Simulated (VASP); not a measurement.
# Band structure of MoS₂, by element

A single layer of MoS₂ with a hexagonal cell, 3.1 Å from its lowest to its highest nuclei, a = 3.160 Å in the plane. A PBE calculation by VASP (a plane-wave cutoff of 300 eV and 9 × 9 × 1 k-points). The size of the dots shows how much of each state lies on each element, as shares of the weight projected on atoms.

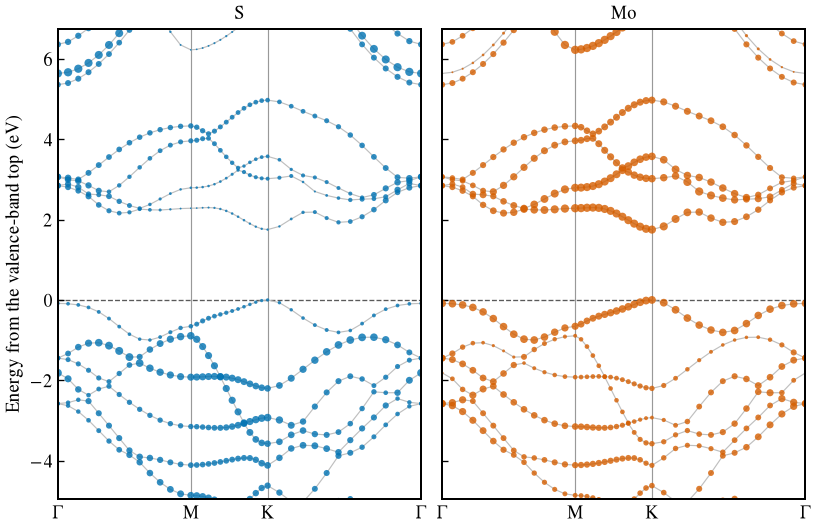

At the valence-band top, at K, 85 % of the weight lies on Mo and 15 % on S. At the conduction-band bottom, at K, 92 % of the weight lies on Mo and 8 % on S. Both band edges lie at K on this path. The smallest gap on the path, 1.75 eV, is a vertical one to within 0.01 eV. PBE as a rule gives too small a gap, so the measured one is probably larger. The run leaves out spin–orbit coupling, which splits some of these bands by up to a few tenths of an eV.

Measured cost: 40 s on 2 MPI ranks of AMD EPYC 7R43 (Zen 3), shared host (VASP, SCF, bands and DOS, PBE+D3(BJ), MoS2, 3 atoms, k-mesh 9×9×1, cutoff 300 eV).
